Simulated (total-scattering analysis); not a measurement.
# Thermal motion in rutile-type SnO₂

576 atoms of rutile-type SnO₂ were heated step by step at zero pressure. The method: classical molecular dynamics, Morse and Coulomb pair potential with partial charges (Pedone, Malavasi, Menziani, Cormack and Segre, J. Phys. Chem. B 110, 11780 (2006)). On the left stands the X-ray G(r) at three temperatures, each an average over 5.2 ps, on the right the mean square displacement along one direction.

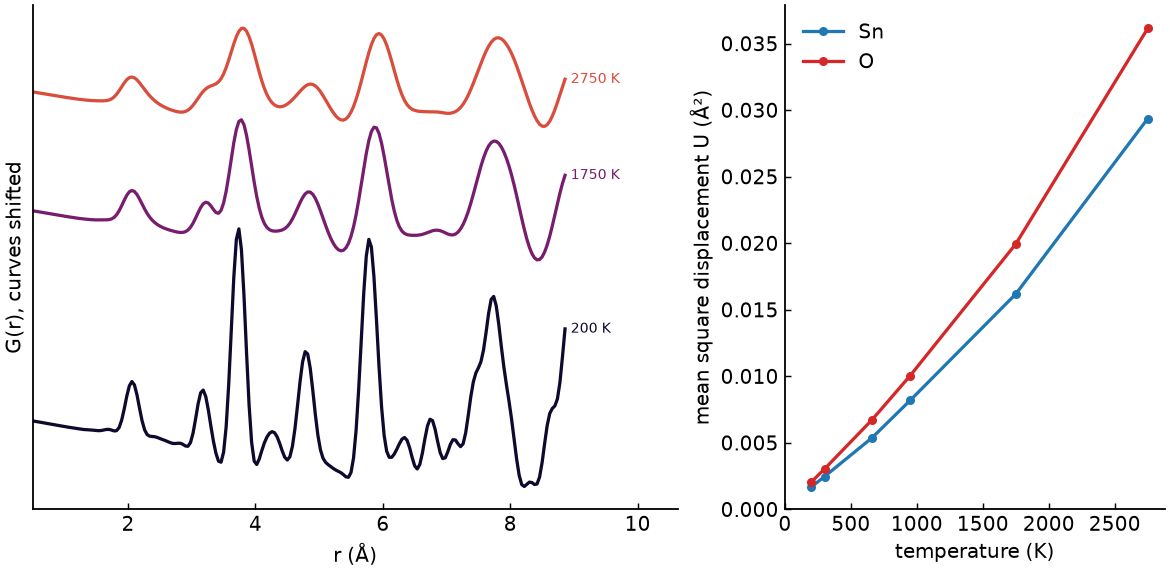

The peaks of G(r) are the distances between atoms; small ripples between them can come from the limited range of Q. Heating makes them wider and lower, since every atom swings further: U of O grows from 0.0021 Å² at 200 K to 0.036 Å² at 2750 K. Over that range T rises 13.8-fold and U between 17.4-fold (Sn) and 17.5-fold (O), more than in proportion, since the vibrations aren't quite harmonic. The motion is classical, so U goes to zero with the temperature; real atoms keep their zero-point motion. None of the runs shown melted in its few picoseconds. A small perfect crystal without a surface can be heated well beyond its melting point before it melts.

Values given without a source come from calculations.

Measured cost: 2.8 min on 1 thread of AMD EPYC 9R14 (Zen 4), shared host (LAMMPS, dynamics of 58250 steps in all, SnO2, 576 atoms).
